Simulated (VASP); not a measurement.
# InSb under strain, part 3 of 3

Aim: follow the gap and pressure of InSb through compression, expansion and shear. All runs use LDA. Left out of this account: 1 further run (self-consistent run: a reference on another mesh). The start is a cell from a database of measured crystal structures.

VASP 6.6.1; LDA; plane waves and PAW (In_d, Sb).

Still holding for the runs below: Spin-orbit coupling is off here; with elements this heavy it splits and shifts levels by tenths of an eV or more.

So far, least gap on mesh and path (eV): step 5 (bands, sheared, principal strains -2.9, +0.5, +2.4 %) 0.0572.

## 6. Bands, volume times 0.96

The cell is compressed evenly, with fractional positions held.

Contents of INCAR:

```
SYSTEM = InSb
PREC = Accurate
ENCUT = 400
EDIFF = 1E-06
NELM = 100
ISMEAR = -1
SIGMA = 0.05
LREAL = .FALSE.
ALGO = Normal
GGA = CA
NBANDS = 21
LORBIT = 11
LWAVE = .FALSE.
LCHARG = .FALSE.
KPAR = 2
```

Contents of POSCAR:

```
InSb
1.0
    0.0000000000      3.1953230120      3.1953230120
    3.1953230120      0.0000000000      3.1953230120
    3.1953230120      3.1953230120      0.0000000000
In Sb
1 1
Direct
    0.0000000000      0.0000000000      0.0000000000
    0.2500000000      0.2500000000      0.2500000000
```

Contents of KPOINTS:

```
Automatic mesh
0
Gamma
10 10 10
0 0 0
```

Contents of KPOINTS_OPT:

```
Line mode
16
Line-mode
Reciprocal
  0.00000000   0.00000000   0.00000000 GAMMA
  0.50000000   0.00000000   0.50000000 X

  0.50000000   0.00000000   0.50000000 X
  0.50000000   0.25000000   0.75000000 W

  0.50000000   0.25000000   0.75000000 W
  0.37500000   0.37500000   0.75000000 K

  0.37500000   0.37500000   0.75000000 K
  0.00000000   0.00000000   0.00000000 GAMMA

  0.00000000   0.00000000   0.00000000 GAMMA
  0.50000000   0.50000000   0.50000000 L

  0.50000000   0.50000000   0.50000000 L
  0.62500000   0.25000000   0.62500000 U

  0.62500000   0.25000000   0.62500000 U
  0.50000000   0.25000000   0.75000000 W

  0.50000000   0.25000000   0.75000000 W
  0.50000000   0.50000000   0.50000000 L

  0.50000000   0.50000000   0.50000000 L
  0.37500000   0.37500000   0.75000000 K

  0.62500000   0.25000000   0.62500000 U
  0.50000000   0.00000000   0.50000000 X
```

PAW data sets: In_d and Sb (LDA family, release 64).

The run is started by

```sh
mpirun -np 2 vasp_std
```

The log of the run:

```text
[... set-up lines as in an earlier step ...]
 entering main loop
       N       E                     dE             d eps       ncg     rms          rms(c)
DAV:   1     0.119843528552E+03    0.11984E+03   -0.64572E+03  1987   0.715E+02
DAV:   2     0.120654892397E+01   -0.11864E+03   -0.11258E+03  2088   0.226E+02
DAV:   3    -0.807328725065E+01   -0.92798E+01   -0.92174E+01  2411   0.649E+01
DAV:   4    -0.835870848760E+01   -0.28542E+00   -0.28521E+00  2327   0.119E+01
DAV:   5    -0.837524862550E+01   -0.16540E-01   -0.16539E-01  2959   0.265E+00    0.465E+00
DAV:   6    -0.824162266535E+01    0.13363E+00   -0.11811E-01  2959   0.483E+00    0.264E+00
DAV:   7    -0.820805900227E+01    0.33564E-01   -0.56443E-02  2793   0.194E+00    0.527E-01
DAV:   8    -0.820647426036E+01    0.15847E-02   -0.76646E-03  2617   0.811E-01    0.356E-01
DAV:   9    -0.820653530007E+01   -0.61040E-04   -0.74708E-04  2349   0.153E-01    0.934E-02
DAV:  10    -0.820652858429E+01    0.67158E-05   -0.41140E-05  2470   0.439E-02    0.391E-02
DAV:  11    -0.820653075627E+01   -0.21720E-05   -0.68427E-06  2466   0.320E-02    0.324E-02
DAV:  12    -0.820653028204E+01    0.47423E-06   -0.69941E-07  1821   0.462E-03
   1 F= -.82065303E+01 E0= -.82063582E+01  d E =-.344076E-03
 Start KPOINTS_OPT (optional k-point list driver)
k-point batch [1-47\160]
       N       E                     dE             ncg
DAV:   1     0.181037503061E+04   -0.18103E+05     1992
DAV:   2    -0.368209609583E+04   -0.54925E+04     2078
DAV:   3    -0.413619693963E+04   -0.45410E+03     2507
DAV:   4    -0.415013122579E+04   -0.13934E+02     2431
DAV:   5    -0.415086877196E+04   -0.73755E+00     2936
DAV:   6    -0.415087865396E+04   -0.98820E-02     2503
DAV:   7    -0.415087903992E+04   -0.38597E-03     2988
DAV:   8    -0.415087904336E+04   -0.34373E-05     1988
DAV:   9    -0.415087904366E+04   -0.29841E-06     1588
[...]
k-point batch [142-160\160]
       N       E                     dE             ncg
DAV:   1     0.137010873932E+05   -0.91997E+04      814
DAV:   2     0.115487476247E+05   -0.21523E+04      856
DAV:   3     0.113850862201E+05   -0.16366E+03     1033
DAV:   4     0.113803718737E+05   -0.47143E+01     1027
DAV:   5     0.113801132575E+05   -0.25862E+00     1164
DAV:   6     0.113801101167E+05   -0.31407E-02     1051
DAV:   7     0.113801099904E+05   -0.12630E-03     1142
DAV:   8     0.113801099893E+05   -0.11130E-05      886
DAV:   9     0.113801099892E+05   -0.10903E-06      627
```

Wall time 54 s (2 MPI ranks of AMD EPYC 7R43, shared host); peak memory 0.34 GiB.

Parts of OUTCAR (step 6):

```text
   ENCUT  =  400.0 eV  29.40 Ry    5.42 a.u.   7.37  7.37  7.37*2*pi/ulx,y,z

   NELECT =      18.0000    total number of electrons

 E-fermi :   5.4036

 k-point     1 :       0.0000    0.0000    0.0000
  band No.  band energies     occupation
    ...
      6      -5.7026      2.00000
      7       5.2129      1.95682
      8       5.3406      1.55813
      9       5.3406      1.55813
     10       5.3406      1.55813
     11       8.2428      0.00000
     12       8.2428      0.00000
     13       8.2428      0.00000
     14      10.9181      0.00000
     15      13.6813      0.00000
    ...

  Total        0.5974959      0.5974959      0.5974959     -0.0000000      0.0000000     -0.0000000
  in kB       14.6713891     14.6713891     14.6713891     -0.0000000      0.0000000     -0.0000000
  external PRESSURE =      14.6713891 kB  Pullay stress =       0.0000000 kB

 POSITION                                       TOTAL-FORCE (eV/Angst)
 -----------------------------------------------------------------------------------
      0.00000      0.00000      0.00000        -0.000000     -0.000000     -0.000000
      1.59766      1.59766      1.59766         0.000000      0.000000      0.000000
 -----------------------------------------------------------------------------------
    total drift:                                0.000000      0.000000      0.000000

  FREE ENERGIE OF THE ION-ELECTRON SYSTEM (eV)
  ---------------------------------------------------
  free  energy   TOTEN  =        -8.2065302820 eV

  energy  without entropy=       -8.2061862064  energy(sigma->0) =       -8.20635824

[... 4 parts as in an earlier step ...]

[... 12 further parts left out ...]
```

Numbers from this step:

```
irreducible k-points    : 47
symmetry operations     : 24
free energy (TOTEN)     : -8.207 eV
energy at zero smearing : -8.206 eV
Fermi energy            : 5.404 eV
pressure                : 1.467 GPa
metallic                : yes
```

Electronic bands along the path, in eV, zero at the Fermi level; # counts the bands kept:

```csv
point,#1,#2,#3,#4,#5,#6,#7,#8
Γ,-11.11,-0.19,-0.06,-0.06,-0.06,2.84,2.84,2.84
X,-8.96,-6.22,-2.48,-2.48,1.11,1.16,8.22,8.22
W,-8.92,-6.10,-3.12,-3.00,3.52,3.86,4.16,4.78
K,-9.00,-6.08,-3.41,-2.11,1.44,3.62,6.24,6.43
Γ,-11.11,-0.19,-0.06,-0.06,-0.06,2.84,2.84,2.84
L,-9.63,-5.94,-1.14,-1.14,0.43,3.71,3.71,5.85
U,-9.00,-6.08,-3.41,-2.11,1.44,3.62,6.24,6.43
W,-8.92,-6.10,-3.12,-3.00,3.52,3.86,4.16,4.78
L,-9.63,-5.94,-1.14,-1.14,0.43,3.71,3.71,5.85
K,-9.00,-6.08,-3.41,-2.11,1.44,3.62,6.24,6.43
jump to U,-9.00,-6.08,-3.41,-2.11,1.44,3.62,6.24,6.43
X,-8.96,-6.22,-2.48,-2.48,1.11,1.16,8.22,8.22
```

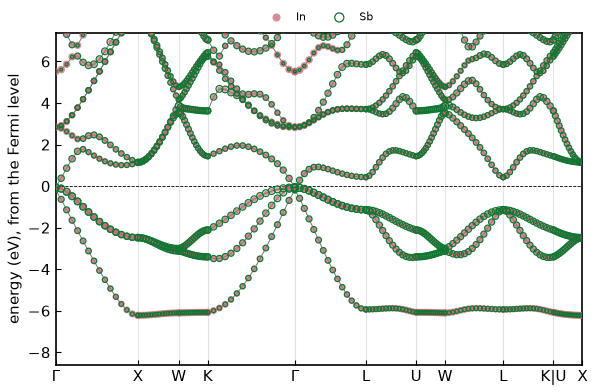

Electronic bands along the path; dots are coloured as in the legend, and their area grows with the weight.

There is no gap at this level: valence and conduction bands touch or overlap by little. The pressure is 1.47 GPa.

## 7. Bands, volume times 0.92

The cell is scaled evenly once more. A prediction first. A parabola through the 4 pressures of evenly scaled cells so far, P = -0.53 -44.6 t +104 t² GPa with t = ln(V/V₁) and V₁ the volume at scale 1, gives 3.91 GPa at t = -0.0834.

INCAR is that of step 6.

Contents of POSCAR:

```
InSb
1.0
    0.0000000000      3.1503124670      3.1503124670
    3.1503124670      0.0000000000      3.1503124670
    3.1503124670      3.1503124670      0.0000000000
In Sb
1 1
Direct
    0.0000000000      0.0000000000      0.0000000000
    0.2500000000      0.2500000000      0.2500000000
```

KPOINTS is that of step 6.

KPOINTS_OPT is that of step 6.

The run is started by

```sh
mpirun -np 2 vasp_std
```

The log of the run:

```text
[... set-up lines as in an earlier step ...]
 entering main loop
       N       E                     dE             d eps       ncg     rms          rms(c)
DAV:   1     0.119929312310E+03    0.11993E+03   -0.64867E+03  2000   0.723E+02
DAV:   2     0.148551556912E+01   -0.11844E+03   -0.11236E+03  2073   0.231E+02
DAV:   3    -0.804373654806E+01   -0.95293E+01   -0.94581E+01  2428   0.661E+01
DAV:   4    -0.832780603744E+01   -0.28407E+00   -0.28387E+00  2386   0.118E+01
DAV:   5    -0.834243045849E+01   -0.14624E-01   -0.14623E-01  2896   0.246E+00    0.498E+00
DAV:   6    -0.819903664724E+01    0.14339E+00   -0.12036E-01  2930   0.505E+00    0.282E+00
DAV:   7    -0.816171863881E+01    0.37318E-01   -0.61946E-02  2805   0.210E+00    0.555E-01
DAV:   8    -0.816018141142E+01    0.15372E-02   -0.84597E-03  2601   0.862E-01    0.398E-01
DAV:   9    -0.816023232247E+01   -0.50911E-04   -0.82699E-04  2349   0.156E-01    0.104E-01
DAV:  10    -0.816021687247E+01    0.15450E-04   -0.47954E-05  2382   0.474E-02    0.416E-02
DAV:  11    -0.816021893482E+01   -0.20624E-05   -0.71329E-06  2403   0.320E-02    0.344E-02
DAV:  12    -0.816021844159E+01    0.49323E-06   -0.73831E-07  1833   0.489E-03
   1 F= -.81602184E+01 E0= -.81601002E+01  d E =-.236518E-03
 Start KPOINTS_OPT (optional k-point list driver)
k-point batch [1-47\160]
       N       E                     dE             ncg
DAV:   1     0.222751710712E+04   -0.18128E+05     1999
DAV:   2    -0.336442383490E+04   -0.55919E+04     2076
DAV:   3    -0.382959119793E+04   -0.46517E+03     2473
DAV:   4    -0.384365533232E+04   -0.14064E+02     2437
DAV:   5    -0.384438699806E+04   -0.73167E+00     2904
DAV:   6    -0.384439580456E+04   -0.88065E-02     2523
DAV:   7    -0.384439615226E+04   -0.34770E-03     2887
DAV:   8    -0.384439615550E+04   -0.32398E-05     2115
DAV:   9    -0.384439615576E+04   -0.26388E-06     1620
[...]
k-point batch [142-160\160]
       N       E                     dE             ncg
DAV:   1     0.140907253797E+05   -0.89576E+04      811
DAV:   2     0.118304800648E+05   -0.22602E+04      829
DAV:   3     0.116467210506E+05   -0.18376E+03     1063
DAV:   4     0.116415047222E+05   -0.52163E+01     1040
DAV:   5     0.116412305806E+05   -0.27414E+00     1113
DAV:   6     0.116412273156E+05   -0.32649E-02     1080
DAV:   7     0.116412271816E+05   -0.13406E-03     1113
DAV:   8     0.116412271803E+05   -0.12103E-05      969
DAV:   9     0.116412271803E+05   -0.90147E-07      648
```

Run time: 56 s. Hardware: 2 MPI ranks; peak memory 0.32 GiB; 1.8 min of CPU time.

Parts of OUTCAR (step 7):

```text
   ENCUT  =  400.0 eV  29.40 Ry    5.42 a.u.   7.27  7.27  7.27*2*pi/ulx,y,z

   NELECT =      18.0000    total number of electrons

 E-fermi :   5.9387

 k-point     1 :       0.0000    0.0000    0.0000
  band No.  band energies     occupation
    ...
      6      -5.5096      2.00000
      7       5.8313      1.79114
      8       5.8313      1.79114
      9       5.8313      1.79114
     10       5.9559      0.82972
     11       8.7206      0.00000
     12       8.7206      0.00000
     13       8.7206      0.00000
     14      11.4469      0.00000
     15      14.2534      0.00000
    ...

  Total        1.5516133      1.5516133      1.5516133     -0.0000000      0.0000000      0.0000000
  in kB       39.7560453     39.7560453     39.7560453     -0.0000000      0.0000000      0.0000000
  external PRESSURE =      39.7560453 kB  Pullay stress =       0.0000000 kB

 POSITION                                       TOTAL-FORCE (eV/Angst)
 -----------------------------------------------------------------------------------
      0.00000      0.00000      0.00000         0.000000      0.000000      0.000000
      1.57516      1.57516      1.57516        -0.000000     -0.000000     -0.000000
 -----------------------------------------------------------------------------------
    total drift:                                0.000000      0.000000      0.000000

  FREE ENERGIE OF THE ION-ELECTRON SYSTEM (eV)
  ---------------------------------------------------
  free  energy   TOTEN  =        -8.1602184416 eV

  energy  without entropy=       -8.1599819240  energy(sigma->0) =       -8.16010018

[... 4 parts as in an earlier step ...]

[... 12 further parts left out ...]
```

Numbers from this step:

```
free energy (TOTEN)               : -8.160 eV
energy at zero smearing           : -8.160 eV
Fermi energy                      : 5.939 eV
pressure                          : 3.976 GPa
metallic                          : no
least gap on mesh and path        : 0.1245 eV
least direct gap on mesh and path : 0.1246 eV
valence top at k                  : 0, 0, 0
```

The electronic bands at the labelled points (eV, zero at the valence-band top; v1 is the highest filled band, c1 the lowest empty one):

```csv
point,v4,v3,v2,v1,c1,c2,c3,c4
Γ,-11.34,0.00,0.00,0.00,0.12,2.89,2.89,2.89
X,-9.02,-6.36,-2.57,-2.57,1.10,1.19,8.54,8.54
W,-8.97,-6.23,-3.26,-3.14,3.72,3.93,4.31,4.84
K,-9.06,-6.20,-3.56,-2.19,1.47,3.74,6.46,6.62
Γ,-11.34,0.00,0.00,0.00,0.12,2.89,2.89,2.89
L,-9.74,-6.10,-1.15,-1.15,0.57,3.77,3.77,5.87
U,-9.06,-6.20,-3.56,-2.19,1.47,3.74,6.46,6.62
W,-8.97,-6.23,-3.26,-3.14,3.72,3.93,4.31,4.84
L,-9.74,-6.10,-1.15,-1.15,0.57,3.77,3.77,5.87
K,-9.06,-6.20,-3.56,-2.19,1.47,3.74,6.46,6.62
jump to U,-9.06,-6.20,-3.56,-2.19,1.47,3.74,6.46,6.62
X,-9.02,-6.36,-2.57,-2.57,1.10,1.19,8.54,8.54
```

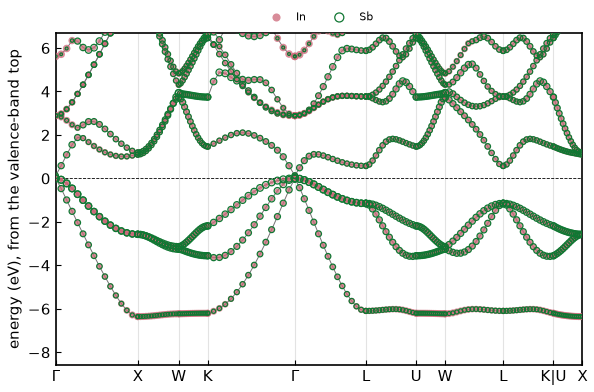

Electronic bands along the path; dots are coloured as in the legend, and their area grows with the weight.

The gap is 0.12 eV, direct at Γ. The pressure is 3.98 GPa. The parabola predicted 3.91 GPa, -0.07 GPa off.

## 8. Bands, atoms displaced by up to 0.02 Å

The atoms are moved off their sites at random, as a crude picture of disorder.

INCAR is that of step 7.

Contents of POSCAR:

```
InSb
1.0
    0.0000000000      3.2391000000      3.2391000000
    3.2391000000      0.0000000000      3.2391000000
    3.2391000000      3.2391000000      0.0000000000
In Sb
1 1
Direct
    0.0020240000      0.0034940000     -0.0005490000
    0.2537070000      0.2485580000      0.2454700000
```

KPOINTS is that of step 7.

KPOINTS_OPT is that of step 7.

The run is started by

```sh
mpirun -np 2 vasp_std
```

The log of the run:

```text
[... set-up lines as in an earlier step ...]
 entering main loop
       N       E                     dE             d eps       ncg     rms          rms(c)
DAV:   1     0.119562466365E+03    0.11956E+03   -0.63892E+03 21379   0.701E+02
DAV:   2     0.137581314729E+01   -0.11819E+03   -0.11197E+03 22395   0.226E+02
DAV:   3    -0.806789269662E+01   -0.94437E+01   -0.93773E+01 26405   0.651E+01
DAV:   4    -0.835296766458E+01   -0.28507E+00   -0.28490E+00 25056   0.120E+01
DAV:   5    -0.836877208620E+01   -0.15804E-01   -0.15803E-01 31061   0.259E+00    0.435E+00
DAV:   6    -0.824323817638E+01    0.12553E+00   -0.11557E-01 31644   0.462E+00    0.246E+00
DAV:   7    -0.821283446581E+01    0.30404E-01   -0.52379E-02 30387   0.180E+00    0.510E-01
DAV:   8    -0.821118740593E+01    0.16471E-02   -0.70018E-03 28076   0.771E-01    0.314E-01
DAV:   9    -0.821126195344E+01   -0.74548E-04   -0.69067E-04 25372   0.160E-01    0.857E-02
DAV:  10    -0.821125675817E+01    0.51953E-05   -0.36983E-05 26064   0.369E-02    0.357E-02
DAV:  11    -0.821125928767E+01   -0.25295E-05   -0.63294E-06 25947   0.293E-02    0.288E-02
DAV:  12    -0.821125888602E+01    0.40166E-06   -0.63419E-07 19556   0.421E-03
   1 F= -.82112589E+01 E0= -.82110928E+01  d E =-.332160E-03
 Start KPOINTS_OPT (optional k-point list driver)
k-point batch [1-160\160]
       N       E                     dE             ncg
DAV:   1     0.163000123520E+05   -0.61178E+05     6750
DAV:   2    -0.255334593188E+04   -0.18853E+05     7088
DAV:   3    -0.409497234251E+04   -0.15416E+04     8416
DAV:   4    -0.414188070637E+04   -0.46908E+02     8153
DAV:   5    -0.414443508669E+04   -0.25544E+01     9973
DAV:   6    -0.414446965916E+04   -0.34572E-01     8412
DAV:   7    -0.414447096791E+04   -0.13087E-02    10028
DAV:   8    -0.414447098037E+04   -0.12469E-04     6982
DAV:   9    -0.414447098140E+04   -0.10282E-05     5415
DAV:  10    -0.414447098169E+04   -0.29031E-06     5255
```

It took 4 min on 2 MPI ranks; peak memory 1.4 GiB.

From OUTCAR (step 8):

```text
   NELECT =      18.0000    total number of electrons

 E-fermi :   4.9760

 k-point     1 :       0.0000    0.0000    0.0000
  band No.  band energies     occupation
    ...
      6      -5.8821      2.00000
      7       4.5286      1.99974
      8       4.8194      1.91643
      9       4.9043      1.61478
     10       4.9545      1.21147
     11       7.7549      0.00000
     12       7.7939      0.00000
     13       7.8627      0.00000
     14      10.4293      0.00000
     15      13.1537      0.00000
    ...

  Total       -0.2229402     -0.2169251     -0.2168572      0.0809355      0.2128691      0.0598182
  in kB       -5.2552797     -5.1134893     -5.1118875      1.9078602      5.0178784      1.4100709
  external PRESSURE =      -5.1602188 kB  Pullay stress =       0.0000000 kB

 POSITION                                       TOTAL-FORCE (eV/Angst)
 -----------------------------------------------------------------------------------
      3.24864      3.24388      0.01787        -0.196023     -0.055927     -0.075510
      1.60021      1.61688      1.62689         0.196023      0.055927      0.075510
 -----------------------------------------------------------------------------------
    total drift:                               -0.000177     -0.000048     -0.000944

  FREE ENERGIE OF THE ION-ELECTRON SYSTEM (eV)
  ---------------------------------------------------
  free  energy   TOTEN  =        -8.2112588860 eV

  energy  without entropy=       -8.2109267262  energy(sigma->0) =       -8.21109281

[... 6 parts as in an earlier step ...]

[... 11 further parts left out ...]
```

Numbers from this step:

```
irreducible k-points    : 504
symmetry operations     : 1
free energy (TOTEN)     : -8.211 eV
energy at zero smearing : -8.211 eV
Fermi energy            : 4.976 eV
pressure                : -0.5160 GPa
metallic                : yes
```

The electronic bands at the labelled points (eV, zero at the Fermi level; # counts the bands kept):

```csv
point,#1,#2,#3,#4,#5,#6,#7,#8
Γ,-10.86,-0.45,-0.16,-0.07,-0.02,2.78,2.82,2.89
X,-8.88,-6.06,-2.36,-2.35,1.15,1.18,7.95,7.97
W,-8.84,-5.95,-2.97,-2.84,3.35,3.81,4.08,4.76
K,-8.91,-5.94,-3.24,-2.00,1.47,3.53,6.07,6.26
Γ,-10.86,-0.45,-0.16,-0.07,-0.02,2.78,2.82,2.89
L,-9.46,-5.84,-1.12,-1.06,0.39,3.66,3.75,5.88
U,-8.91,-5.94,-3.24,-2.01,1.46,3.53,6.07,6.27
W,-8.84,-5.95,-2.97,-2.84,3.35,3.81,4.08,4.76
L,-9.46,-5.84,-1.12,-1.06,0.39,3.66,3.75,5.88
K,-8.91,-5.94,-3.24,-2.00,1.47,3.53,6.07,6.26
jump to U,-8.91,-5.94,-3.24,-2.01,1.46,3.53,6.07,6.27
X,-8.88,-6.06,-2.36,-2.35,1.15,1.18,7.95,7.97
```

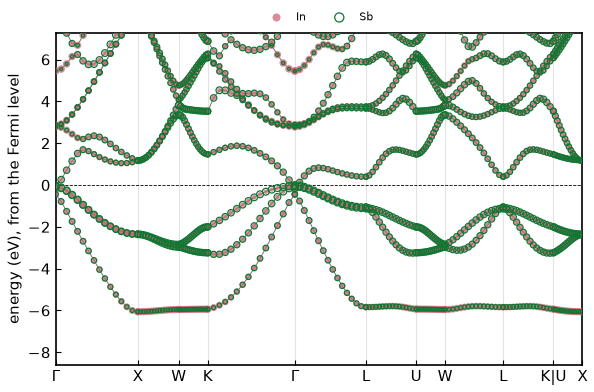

Electronic bands along the path; dots are coloured as in the legend, and their area grows with the weight.

Force by atom:

```csv
atom,x (eV/Å),y (eV/Å),z (eV/Å),size
In1,-0.196,-0.056,-0.076,0.217
Sb2,0.196,0.056,0.076,0.217
```

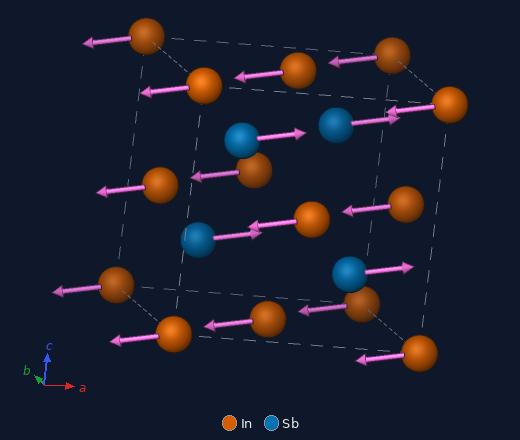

Force as arrows, the longest 0.217 eV/Å. Some periodic images of atoms are drawn too.

There is no gap at this level. The pressure is -0.52 GPa, and the symmetry operations fall from 24 to 1.

## 9. Side by side

| cell | mesh | pressure (GPa) | gap (eV) | direct gap (eV) |
| --- | --- | --- | --- | --- |
| cell as listed | 10×10×10 | -0.53 | none | - |
| volume times 1.04 | 10×10×10 | -2.11 | none | - |
| volume times 1.08 | 10×10×10 | -3.34 | none | - |
| sheared, principal strains -2.9, +0.5, +2.4 % | 10×10×10 | -0.53 | none or under 0.1 | - |
| volume times 0.96 | 10×10×10 | 1.47 | none | - |
| volume times 0.92 | 10×10×10 | 3.98 | 0.124 | 0.125 |
| atoms displaced by up to 0.02 Å | 10×10×10 | -0.52 | none | - |

## 10. Summary of results

| Quantity | Value |
| --- | --- |
| gap, cell as listed | none |
| gap, volume times 1.04 | none |
| gap, volume times 1.08 | none |
| gap, sheared, principal strains -2.9, +0.5, +2.4 % | none or under 0.1 eV |
| gap, volume times 0.96 | none |
| gap, volume times 0.92 | 0.124 eV |
| gap, atoms displaced by up to 0.02 Å | none |
| bulk modulus at the listed volume, shape and positions held | 44.9 GPa |

In words: A gap is open at volume times 0.92 and closed, or narrower than the smearing, at the other volumes. The slope of pressure against ln V at the listed volume gives a bulk modulus of 44.9 GPa at fixed shape and positions. A cell with a path of its own may have its gap from unlike samples: sheared, principal strains -2.9, +0.5, +2.4 %. Spin-orbit coupling is left out, and with elements this heavy it would split and shift bands near the edges, and it can change the kind of a small gap.

[Lines on the potential files, build, host, timing and source positions are cut from VASP's logs without a mark.]

[Logs are printed without paths, hosts, clocks, repeated set-up lines and the standing remarks that a program may print on its own settings, such as how far it seeks lower states.]

[Hosts, paths, dates, database ids (printed as entryN), source tags and the programs' standing remarks are cut or masked in the printed files.]

[A measured line is paired with the nearest computed mode of its activity, which favours agreement.]

[In band tables of VASP the shares of atoms and orbitals are scaled to a sum of 1 inside the atoms' spheres.]
